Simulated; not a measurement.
# Structure of CrSBr

CrSBr (space group Pmmn, No. 59), with a = 3.487 Å, b = 4.661 Å and c = 8.372 Å. The picture shows the structure after relaxing cell and atoms with PBEsol.

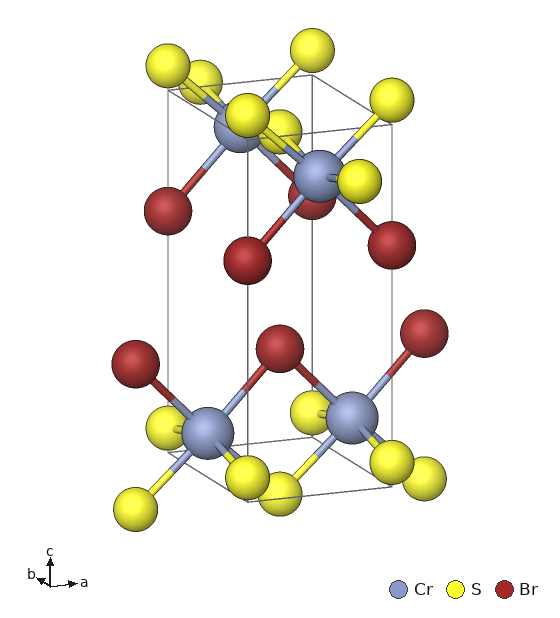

The frame is the conventional cell. Atoms beyond the cell are drawn where they complete the neighbours of those inside.

Around each Cr lie four S and two Br, at the corners of a distorted octahedron, four at 2.35–2.37 Å and two at 2.49 Å. Each S is bound to four Cr. Each Br is bound to two Cr. The bonds drawn link the atoms into layers; none run from one layer to the next.

With 2 formula units in a cell of 136.1 Å³ the density is 4.00 g/cm³.

Run time: 7.8 s on 1 × NVIDIA GB200 (shared by up to 2 runs) with 16 threads of Arm Neoverse V2, shared host (cell relaxation, PBEsol, spin-polarised, CrSBr, 6 atoms, k-mesh 10×8×4, cutoff 420 eV).
